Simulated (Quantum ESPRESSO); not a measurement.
# Infrared spectrum of AgI from first principles

AgI in the cubic space group Fm3̄m, a = 5.905 Å. Zone-centre modes computed with LDA in Quantum ESPRESSO (a plane-wave cutoff of 1170 eV and 8 × 8 × 8 k-points), at the computed lattice constants. Each line is drawn with a width of 4 cm⁻¹, chosen for the plot; the lines are those of transverse modes, and the longitudinal ones of polar modes lie higher.

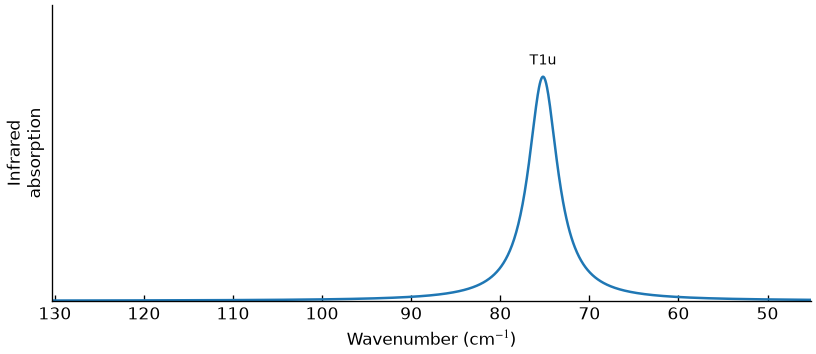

With two atoms in the primitive cell there are 3 optical modes. The two transverse ones lie at 75.2 cm⁻¹; the longitudinal one is lifted by its electric field. Away from the zone centre this structure has imaginary frequencies with LDA, so it isn't stable at this level.

Whether AgI takes this structure at room conditions isn't tested here.

Wall times in the study that this comes from, which may hold more runs than are used here (LDA, AgI, 2 atoms, k-mesh 8×8×8, cutoff 86 Ry), on shared hosts:

| program | run | q-mesh | hardware | wall time |
| --- | --- | --- | --- | --- |
| Quantum ESPRESSO's pw.x | SCF | – | 4 MPI ranks of Arm Neoverse V2 | 11 s |
| Quantum ESPRESSO's ph.x | phonons by linear response | 2×2×2 | 4 MPI ranks of Arm Neoverse V2 | 17 min |
| Quantum ESPRESSO's dynmat.x | zone-centre modes, IR and Raman | – | 1 thread of Arm Neoverse V2 | 0.45 s |

Each time is that of one step. Some steps read the files of earlier runs, which need not all be listed here.

[This study's Quantum ESPRESSO runs used version 7.5.]
